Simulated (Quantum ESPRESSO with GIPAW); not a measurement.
# YOF: ⁸⁹Y shift tensor and powder pattern

YOF in the tetragonal space group P4/nmm. GIPAW with PBE, as programmed for Quantum ESPRESSO, gave the shielding tensors, after the atoms had been relaxed in the given cell. The plot shows what the Y site would give in a powder that doesn't spin, from the shielding tensor alone; couplings to other nuclei are left out, and 1.5 ppm of broadening is added. No reference line is used, so all values count from the isotropic shift.

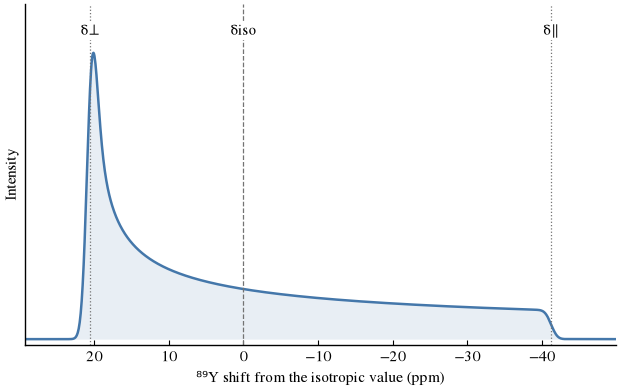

Each Y atom has four F and four O at 2.23 to 2.48 Å. Two of the three principal shifts coincide, so the pattern has one high edge at δ⊥ = 20.6 ppm, where the field lies across the unique axis, and runs out at δ∥ = −41.3 ppm, where it lies along it. Far more crystallites have the axis across the field than along it, which is why the edge at δ⊥ is the high one. The span is 61.9 ppm and the skew 1.00. Fast spinning at the magic angle would gather all this into one line at zero, the mean of the three. NMR of YOF has been measured on another structure (R3̄m).

Unless a measurement is named, the values are calculated.

Wall times in the study that this comes from, which may hold more runs than are used here (PBE, YOF, 6 atoms, k-mesh 4×4×3, cutoff 55 Ry), all on 2 MPI ranks of Arm Neoverse V2, shared host:

| program | run | wall time |
| --- | --- | --- |
| Quantum ESPRESSO's pw.x | SCF | 31 s |
| Quantum ESPRESSO's gipaw.x | NMR shieldings | 2.3 min |

Each time is that of one step. Some steps read the files of earlier runs, which need not all be listed here.

[This study's Quantum ESPRESSO runs used a patched development version (8.0dev).]
